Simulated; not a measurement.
**C₂H₆BFN: molecular dynamics**

- system: C₂H₆BFN, multiplicity 2, SMILES CN(C)[B]F
- method: ROKS revPBE-d3bj/def2-SVP

The geometry comes from this level: PBE0-D4/def2-TZVP. Figures and captions count atoms from 1; the log counts them from 0 in places.

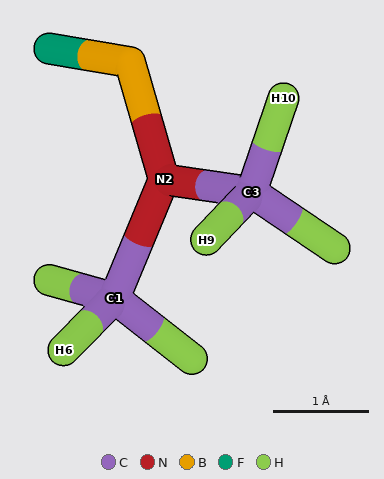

**Figure 1.** The input geometry (stick view, seen at an oblique angle; atoms are numbered from 1 in the order of the input). Bond lengths as drawn: B–F 1.33 Å, B–N 1.38 Å, C–H 1.09 to 1.10 Å and C–N 1.44 to 1.45 Å.

Input:
```yaml
crystal:
  periodic: [false, false, false]
  atoms:
    - {symbol: C, position_ang: [-1.141573, -0.126493, 0.317119]}
    - {symbol: N, position_ang: [0.135670, 0.199095, -0.284316]}
    - {symbol: C, position_ang: [1.278246, -0.406064, 0.356526]}
    - {symbol: B, position_ang: [0.260472, 1.025445, -1.388276]}
    - {symbol: F, position_ang: [-0.779631, 1.591129, -1.991132]}
    - {symbol: H, position_ang: [-1.171236, 0.198766, 1.362791]}
    - {symbol: H, position_ang: [-1.315898, -1.207779, 0.294126]}
    - {symbol: H, position_ang: [-1.945886, 0.368269, -0.225190]}
    - {symbol: H, position_ang: [1.350375, -0.092905, 1.404275]}
    - {symbol: H, position_ang: [2.189634, -0.107128, -0.160512]}
    - {symbol: H, position_ang: [1.205129, -1.499335, 0.335089]}
basis:
  gaussian: {orbitals: def2-SVP}
magnetization: {spin_polarized: false, initial_magnetization: 1}
hamiltonian: {xc: {name: revPBE}, dispersion: d3bj}
md: {timestep: 0.5 fs, n_steps: 30, ensemble: nvt_langevin, temperature: 500, initial_velocities: maxwell_boltzmann, friction: 0.01, seed: 565}
```

Hardware: 4 threads of Arm Neoverse V2, 23 GiB of memory available, shared host.

Launched with:
```bash
dft run in.yaml --threads 4 --pin off --events-out ev --progress --plain --max-ram 10444MiB
```

What the program printed:
```
Functional definition: revPBE
  name "revPBE"
  cite "Zhang & Yang, Phys. Rev. Lett. 80, 890 (1998) doi:10.1103/PhysRevLett.80.890"
  cite "Perdew, Burke & Ernzerhof, Phys. Rev. Lett. 77, 3865 (1996) doi:10.1103/PhysRevLett.77.3865"
  parameter kappa = 1.245
  parameter beta = 0.06672455060314922
  exchange = pbe_x(kappa = kappa, mu = beta*pi^2/3)
  correlation = pbe_c(beta = beta)
1138 factors; their error is unknown
mean field evaluation 1: about -7038.9124 eV, gradient 6.1e1 eV
mean field evaluation 2: about -7007.7621 eV, gradient 1.1e2 eV
mean field evaluation 4: about -7047.7522 eV, gradient 7.3e0 eV
mean field evaluation 8: about -7047.8977 eV, gradient 8.1e-2 eV
mean field evaluation 16: about -7047.8453 eV, gradient 7.5e-5 eV
mean field -7047.84526275 eV, -259.0035362050 hartree, gradient 1.8e-5 eV, S^2 0.750000; 0 other end points of the search recorded, 0 dependent functions left out
the calculation of the forces begins
reference -7047.84530602 eV, -259.0035377951 hartree; 20, 19 occupied and 80, 81 virtual orbitals, 1138 factors
md step     0: t =     0.00 fs  T =   454.5 K  F+E_penalty+E_count = -7048.37604055 eV  E_kin = 0.646300 eV  (42 SCF iters)
these checks for a lower state are left out or cut short: starts, cluster_reference, orbital_swaps, neighbouring_geometries, increment
1138 factors; their error is unknown
mean field evaluation 32: about -7047.8470 eV, gradient 2.5e-5 eV
mean field -7047.84704706 eV, -259.0036017770 hartree, gradient 2.5e-5 eV, S^2 0.750000; 0 other end points of the search recorded, 0 dependent functions left out
the calculation of the forces begins
reference -7047.84709030 eV, -259.0036033662 hartree; 20, 19 occupied and 80, 81 virtual orbitals, 1138 factors
md step     1: t =     0.50 fs  T =   459.4 K  F+E_penalty+E_count = -7048.37680224 eV  E_kin = 0.653257 eV  (32 SCF iters, 3 dispersion substeps)
[... from here on the SCF iterations and repeated set-up lines of each step are left out, up to the last step ...]
md step     2: t =     1.00 fs  T =   476.7 K  F+E_penalty+E_count = -7048.36447511 eV  E_kin = 0.677755 eV  (33 SCF iters, 3 dispersion substeps)
md step     3: t =     1.50 fs  T =   458.9 K  F+E_penalty+E_count = -7048.33886278 eV  E_kin = 0.652534 eV  (33 SCF iters, 3 dispersion substeps)
md step     4: t =     2.00 fs  T =   456.4 K  F+E_penalty+E_count = -7048.30311091 eV  E_kin = 0.648934 eV  (33 SCF iters, 3 dispersion substeps)
md step     5: t =     2.50 fs  T =   404.6 K  F+E_penalty+E_count = -7048.26302056 eV  E_kin = 0.575256 eV  (33 SCF iters, 3 dispersion substeps)
md step     6: t =     3.00 fs  T =   382.0 K  F+E_penalty+E_count = -7048.22223715 eV  E_kin = 0.543183 eV  (33 SCF iters, 3 dispersion substeps)
md step     7: t =     3.50 fs  T =   359.6 K  F+E_penalty+E_count = -7048.18169384 eV  E_kin = 0.511310 eV  (34 SCF iters, 3 dispersion substeps)
md step     8: t =     4.00 fs  T =   320.6 K  F+E_penalty+E_count = -7048.14046392 eV  E_kin = 0.455885 eV  (34 SCF iters, 3 dispersion substeps)
md step     9: t =     4.50 fs  T =   306.0 K  F+E_penalty+E_count = -7048.09810255 eV  E_kin = 0.435070 eV  (33 SCF iters, 3 dispersion substeps)
md step    10: t =     5.00 fs  T =   275.9 K  F+E_penalty+E_count = -7048.05582405 eV  E_kin = 0.392360 eV  (34 SCF iters, 3 dispersion substeps)
md step    11: t =     5.50 fs  T =   270.4 K  F+E_penalty+E_count = -7048.02045889 eV  E_kin = 0.384466 eV  (33 SCF iters, 3 dispersion substeps)
md step    12: t =     6.00 fs  T =   239.7 K  F+E_penalty+E_count = -7047.99601295 eV  E_kin = 0.340772 eV  (33 SCF iters, 3 dispersion substeps)
md step    13: t =     6.50 fs  T =   230.6 K  F+E_penalty+E_count = -7047.98188389 eV  E_kin = 0.327950 eV  (33 SCF iters, 3 dispersion substeps)
md step    14: t =     7.00 fs  T =   243.2 K  F+E_penalty+E_count = -7047.97612505 eV  E_kin = 0.345816 eV  (34 SCF iters, 3 dispersion substeps)
md step    15: t =     7.50 fs  T =   236.6 K  F+E_penalty+E_count = -7047.97932737 eV  E_kin = 0.336453 eV  (34 SCF iters, 3 dispersion substeps)
md step    16: t =     8.00 fs  T =   261.3 K  F+E_penalty+E_count = -7047.99526712 eV  E_kin = 0.371585 eV  (33 SCF iters, 3 dispersion substeps)
md step    17: t =     8.50 fs  T =   295.0 K  F+E_penalty+E_count = -7048.02092187 eV  E_kin = 0.419485 eV  (34 SCF iters, 3 dispersion substeps)
md step    18: t =     9.00 fs  T =   339.9 K  F+E_penalty+E_count = -7048.05687222 eV  E_kin = 0.483357 eV  (34 SCF iters, 3 dispersion substeps)
md step    19: t =     9.50 fs  T =   375.5 K  F+E_penalty+E_count = -7048.10219860 eV  E_kin = 0.533898 eV  (34 SCF iters, 3 dispersion substeps)
md step    20: t =    10.00 fs  T =   414.9 K  F+E_penalty+E_count = -7048.14891980 eV  E_kin = 0.589947 eV  (34 SCF iters, 3 dispersion substeps)
md step    21: t =    10.50 fs  T =   473.1 K  F+E_penalty+E_count = -7048.18880867 eV  E_kin = 0.672742 eV  (34 SCF iters, 3 dispersion substeps)
md step    22: t =    11.00 fs  T =   490.2 K  F+E_penalty+E_count = -7048.21513590 eV  E_kin = 0.697048 eV  (34 SCF iters, 3 dispersion substeps)
md step    23: t =    11.50 fs  T =   471.1 K  F+E_penalty+E_count = -7048.22236997 eV  E_kin = 0.669819 eV  (34 SCF iters, 3 dispersion substeps)
md step    24: t =    12.00 fs  T =   472.7 K  F+E_penalty+E_count = -7048.21123684 eV  E_kin = 0.672084 eV  (57 SCF iters, 3 dispersion substeps)
md step    25: t =    12.50 fs  T =   482.8 K  F+E_penalty+E_count = -7048.18930468 eV  E_kin = 0.686468 eV  (34 SCF iters, 3 dispersion substeps)
md step    26: t =    13.00 fs  T =   495.9 K  F+E_penalty+E_count = -7048.16021645 eV  E_kin = 0.705127 eV  (34 SCF iters, 3 dispersion substeps)
md step    27: t =    13.50 fs  T =   506.3 K  F+E_penalty+E_count = -7048.12618087 eV  E_kin = 0.719893 eV  (34 SCF iters, 3 dispersion substeps)
md step    28: t =    14.00 fs  T =   499.8 K  F+E_penalty+E_count = -7048.09010023 eV  E_kin = 0.710588 eV  (34 SCF iters, 3 dispersion substeps)
md step    29: t =    14.50 fs  T =   483.8 K  F+E_penalty+E_count = -7048.05527583 eV  E_kin = 0.687952 eV  (34 SCF iters, 3 dispersion substeps)
these checks for a lower state are left out or cut short: starts, cluster_reference, orbital_swaps, neighbouring_geometries, increment
1138 factors; their error is unknown
mean field -7047.51304201 eV, -258.9913273181 hartree, gradient 7.5e-6 eV, S^2 0.750000; 0 other end points of the search recorded, 0 dependent functions left out
the calculation of the forces begins
reference -7047.51308620 eV, -258.9913289421 hartree; 20, 19 occupied and 80, 81 virtual orbitals, 1138 factors
1138 factors; their error is unknown
mean field evaluation 288: about -7047.5130 eV, gradient 1.5e-4 eV
mean field -7047.51304201 eV, -258.9913273181 hartree, gradient 2.3e-5 eV, S^2 0.750000; 2 other end points of the search recorded, 0 dependent functions left out
the calculation of the forces begins
reference -7047.51308620 eV, -258.9913289420 hartree; 20, 19 occupied and 80, 81 virtual orbitals, 1138 factors
md step    30: t =    15.00 fs  T =   446.7 K  F+E_penalty+E_count = -7048.02304014 eV  E_kin = 0.635080 eV  (60 SCF iters, 3 dispersion substeps)
```

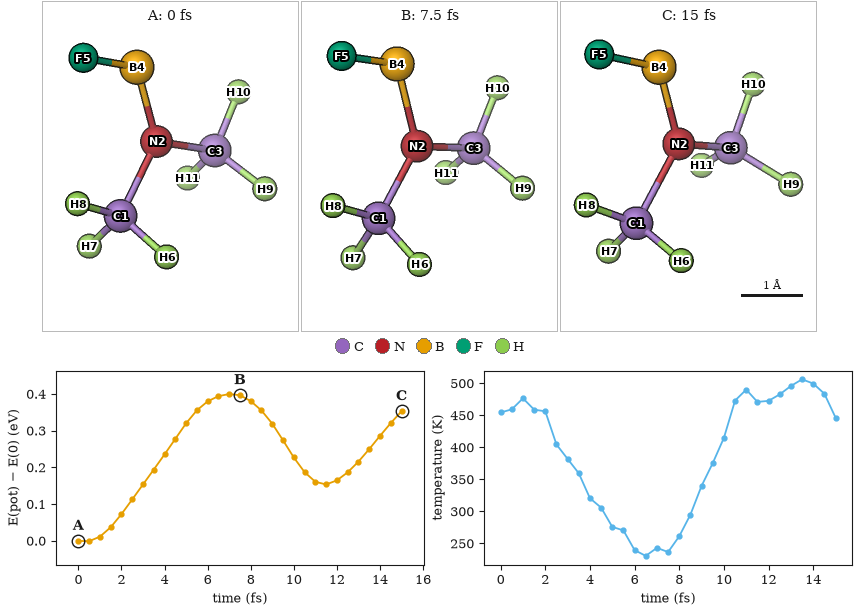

**Figure 2.** Frames of the molecular dynamics (ball-and-stick, seen at a tilt) above the curves, on which the letters mark them. The trajectory kept here has 31 frames over 15 fs. The temperature starts at 455 K, ranges from 231 to 506 K and averages 422 K over the second half. The potential energy ends 0.353 eV above its first value. After an unweighted best fit of the last frame on the first, the root-mean-square displacement is 0.18 Å, and H9 has moved furthest (0.34 Å).

```
Total energy: -7048.02308433 eV, -259.0100710275 hartree
Atom 0 at    -1.276341    -0.146399     0.358080 Å, force     1.929093     1.368085    -0.522866 eV/Å
Atom 1 at     0.113656     0.270924    -0.190153 Å, force    -0.970842    -1.285906     1.107498 eV/Å
Atom 2 at     1.272104    -0.446717     0.350810 Å, force     1.630960     1.386873     0.788314 eV/Å
Atom 3 at     0.328883     1.061994    -1.328143 Å, force    -1.174204     0.424508    -0.635667 eV/Å
Atom 4 at    -0.700383     1.579674    -2.082750 Å, force     0.804508    -0.329067     0.662546 eV/Å
Atom 5 at    -1.420664     0.363290     1.355949 Å, force    -0.092510    -0.675837    -0.515506 eV/Å
Atom 6 at    -1.373976    -1.237272     0.340547 Å, force     0.180020    -0.430260     0.509808 eV/Å
Atom 7 at    -1.993993     0.207466    -0.378605 Å, force    -0.555838     0.493817    -0.202909 eV/Å
Atom 8 at     1.592358    -0.313246     1.465461 Å, force    -1.084046     0.195436    -1.127144 eV/Å
Atom 9 at     2.154865    -0.019137    -0.206300 Å, force    -0.293923    -0.410276     0.226203 eV/Å
Atom 10 at     1.280080    -1.523277     0.185658 Å, force    -0.373218    -0.737372    -0.290279 eV/Å
Dipole moment:    -0.066535    -0.359958     0.397769 e Å
```

Trajectory as extended XYZ (Å, eV, eV/Å), 9 of the 31 frames kept, from step=0 to step=30:
```
11
Properties=species:S:1:pos:R:3:forces:R:3 step=0 time_fs=0.0 energy=-7048.37604 temperature=454.5
C    -1.1416   -0.1265    0.3171    0.0717   0.0414  -0.0636
N     0.1357    0.1991   -0.2843   -0.0083  -0.1989   0.2619
C     1.2782   -0.4061    0.3565   -0.0716   0.0666  -0.0776
B     0.2605    1.0254   -1.3883    0.5973   0.2295  -0.3827
F    -0.7796    1.5911   -1.9911   -0.5480   0.3213  -0.3484
H    -1.1712    0.1988    1.3628   -0.0537   0.1486   0.5558
H    -1.3159   -1.2078    0.2941   -0.1269  -0.5635   0.0145
H    -1.9459    0.3683   -0.2252   -0.4221   0.2551  -0.2785
H     1.3504   -0.0929    1.4043    0.0698   0.1343   0.5598
H     2.1896   -0.1071   -0.1605    0.4956   0.1453  -0.2584
H     1.2051   -1.4993    0.3351   -0.0039  -0.5797   0.0170
11
Properties=species:S:1:pos:R:3:forces:R:3 step=4 time_fs=2.0 energy=-7048.30311 temperature=456.4
C    -1.1526   -0.1320    0.3158   -0.3099   0.9975   1.2567
N     0.1155    0.2041   -0.2558    1.0463   0.4371  -1.4051
C     1.2900   -0.4180    0.3473   -0.2286   1.3211   0.3816
B     0.2710    1.0378   -1.4051    0.3789  -0.8233   1.0502
F    -0.7683    1.5888   -2.0049   -0.6986   0.4839  -0.5136
H    -1.2394    0.1871    1.3973    0.1723   0.1060  -0.3749
H    -1.3179   -1.1940    0.3595   -0.2414  -1.3156  -0.2805
H    -1.9591    0.3685   -0.2270   -0.3242   0.0553  -0.2761
H     1.3059   -0.0778    1.4074    0.4265  -0.2105   0.0906
H     2.2119   -0.0913   -0.1780   -0.1361   0.0094   0.1075
H     1.2333   -1.4977    0.3305   -0.0854  -1.0610  -0.0364
11
Properties=species:S:1:pos:R:3:forces:R:3 step=8 time_fs=4.0 energy=-7048.14046 temperature=320.6
C    -1.1628   -0.1351    0.3151   -1.2264   0.4113   1.8951
N     0.0951    0.2091   -0.2309    2.1027   0.7903  -2.5364
C     1.2989   -0.4263    0.3414   -0.4152   1.3590   0.7505
B     0.2830    1.0491   -1.4157    0.0612  -1.4460   1.9448
F    -0.7575    1.5854   -2.0178   -0.7222   0.5744  -0.6125
H    -1.3037    0.1829    1.4143    0.3819   0.1431  -0.8032
H    -1.3277   -1.2187    0.4191   -0.0912  -0.5177  -0.5497
H    -1.9813    0.3641   -0.2388    0.0084  -0.2507  -0.1151
H     1.2730   -0.0659    1.4156    0.7162  -0.5667  -0.3737
H     2.2348   -0.0823   -0.1909   -0.6932  -0.0886   0.3970
H     1.2586   -1.5245    0.3131   -0.1221  -0.4086   0.0031
11
Properties=species:S:1:pos:R:3:forces:R:3 step=11 time_fs=5.5 energy=-7048.02046 temperature=270.4
C    -1.1717   -0.1363    0.3157   -1.9358  -0.3420   1.9721
N     0.0833    0.2128   -0.2166    2.6375   0.8902  -2.9167
C     1.3039   -0.4304    0.3401   -0.7736   0.6567   0.9117
B     0.2916    1.0571   -1.4185   -0.2028  -1.6723   2.2820
F    -0.7505    1.5828   -2.0281   -0.6394   0.5709  -0.6092
H    -1.3457    0.1841    1.4139    0.4981   0.1690  -0.8513
H    -1.3406   -1.2527    0.4520    0.0814   0.4828  -0.7608
H    -2.0033    0.3652   -0.2501    0.3876  -0.5322   0.0819
H     1.2769   -0.0706    1.4193    0.7469  -0.6808  -0.4839
H     2.2358   -0.0850   -0.1886   -0.6292   0.0075   0.3047
H     1.2772   -1.5564    0.2957   -0.1707   0.4503   0.0694
11
Properties=species:S:1:pos:R:3:forces:R:3 step=15 time_fs=7.5 energy=-7047.97933 temperature=236.6
C    -1.1882   -0.1416    0.3213   -1.9179  -0.7524   1.0406
N     0.0794    0.2189   -0.2048    2.5068   0.7467  -2.8217
C     1.3064   -0.4350    0.3413   -1.2353  -0.3256   0.4454
B     0.3048    1.0636   -1.4167   -0.5965  -1.7045   2.3550
F    -0.7405    1.5807   -2.0424   -0.3785   0.4590  -0.4756
H    -1.3785    0.1951    1.3803    0.4432   0.3053  -0.1583
H    -1.3604   -1.2859    0.4747    0.2282   1.1886  -0.8840
H    -2.0228    0.3635   -0.2673    0.6832  -0.7759   0.2508
H     1.3153   -0.1009    1.4014    0.5866  -0.4616   0.1844
H     2.2147   -0.0898   -0.1814   -0.0642   0.2309  -0.0667
H     1.2973   -1.5850    0.2723   -0.2555   1.0895   0.1301
11
Properties=species:S:1:pos:R:3:forces:R:3 step=19 time_fs=9.5 energy=-7048.10220 temperature=375.5
C    -1.2094   -0.1490    0.3296   -0.9463  -0.0857  -0.1298
N     0.0844    0.2298   -0.1991    1.8302   0.3097  -2.0629
C     1.3016   -0.4398    0.3440   -1.0210  -0.5328  -0.2918
B     0.3175    1.0643   -1.4043   -1.0169  -1.3960   1.9694
F    -0.7314    1.5782   -2.0565    0.0414   0.2338  -0.1898
H    -1.3998    0.2235    1.3481    0.2873   0.4122   0.5227
H    -1.3702   -1.2705    0.4711    0.1908   0.6912  -0.7310
H    -2.0171    0.3499   -0.2910    0.5123  -0.7449   0.2388
H     1.3875   -0.1577    1.3911    0.2642  -0.0767   0.8614
H     2.1947   -0.0828   -0.1820    0.1836   0.2324  -0.2389
H     1.3053   -1.5837    0.2563   -0.3255   0.9569   0.0520
11
Properties=species:S:1:pos:R:3:forces:R:3 step=22 time_fs=11.0 energy=-7048.21514 temperature=490.2
C    -1.2281   -0.1532    0.3363    0.1903   1.1950  -0.5509
N     0.0924    0.2395   -0.1977    1.1007  -0.1235  -1.2464
C     1.2953   -0.4444    0.3442   -0.4065   0.1957  -0.0713
B     0.3265    1.0636   -1.3883   -1.2648  -1.0087   1.4434
F    -0.7241    1.5770   -2.0651    0.3655   0.0454   0.0690
H    -1.4084    0.2575    1.3394    0.1779   0.2773   0.5132
H    -1.3724   -1.2341    0.4449    0.0634  -0.5344  -0.3915
H    -2.0019    0.3217   -0.3123    0.0967  -0.4412   0.0624
H     1.4510   -0.2086    1.4081   -0.0673   0.0469   0.4305
H     2.1808   -0.0692   -0.1924    0.1284   0.1013  -0.1555
H     1.3086   -1.5610    0.2436   -0.3842   0.2462  -0.1029
11
Properties=species:S:1:pos:R:3:forces:R:3 step=26 time_fs=13.0 energy=-7048.16022 temperature=495.9
C    -1.2534   -0.1538    0.3481    1.3958   2.3508  -0.4631
N     0.1028    0.2547   -0.1946    0.0675  -0.7301  -0.0941
C     1.2842   -0.4475    0.3447    0.7456   1.4218   0.7654
B     0.3328    1.0621   -1.3607   -1.4103  -0.3452   0.5089
F    -0.7139    1.5782   -2.0737    0.6999  -0.1799   0.4015
H    -1.4190    0.3113    1.3475    0.0700  -0.2075  -0.0527
H    -1.3771   -1.2109    0.3947    0.0337  -1.5593   0.0935
H    -1.9899    0.2638   -0.3431   -0.4237   0.1198  -0.2100
H     1.5294   -0.2634    1.4487   -0.6298   0.0762  -0.7508
H     2.1671   -0.0426   -0.2059   -0.1328  -0.1759   0.0926
H     1.3029   -1.5291    0.2212   -0.4159  -0.7709  -0.2912
11
Properties=species:S:1:pos:R:3:forces:R:3 step=30 time_fs=15.0 energy=-7048.02304 temperature=446.7
C    -1.2763   -0.1464    0.3581    1.9291   1.3681  -0.5229
N     0.1137    0.2709   -0.1902   -0.9708  -1.2859   1.1075
C     1.2721   -0.4467    0.3508    1.6310   1.3869   0.7883
B     0.3289    1.0620   -1.3281   -1.1742   0.4245  -0.6357
F    -0.7004    1.5797   -2.0827    0.8045  -0.3291   0.6625
H    -1.4207    0.3633    1.3559   -0.0925  -0.6758  -0.5155
H    -1.3740   -1.2373    0.3405    0.1800  -0.4303   0.5098
H    -1.9940    0.2075   -0.3786   -0.5558   0.4938  -0.2029
H     1.5924   -0.3132    1.4655   -1.0840   0.1954  -1.1271
H     2.1549   -0.0191   -0.2063   -0.2939  -0.4103   0.2262
H     1.2801   -1.5233    0.1857   -0.3732  -0.7374  -0.2903
```

Key numbers:

| quantity | value |
| --- | --- |
| outcome | finished |
| mean temperature over the second half | 422 K |
| trajectory | 30 steps, 15 fs |
| ensemble | nvt_langevin |
| temperature in the input | 500 K |
| time step | 0.5 fs |
| potential energy (last step) | −7048.0231 eV |
| mean-field energy (last step) | −7047.5131 eV |
| dispersion energy (last step) | −0.5100 eV |
| ⟨S²⟩ (last step) | 0.750 |
| SCF solution under orbital rotations (last step) | stable |
| largest force (length of the vector) (last step) | 2.422 eV/Å |
| dipole moment (last step) | 2.60 D |
| wall time | 41 s (CPU time 2.6 min) |
| peak memory | 0.47 GiB |

Notes:

So short a trajectory is not equilibrated. The logged temperature at the start can lie below the typed one, since it is counted over all degrees of freedom.
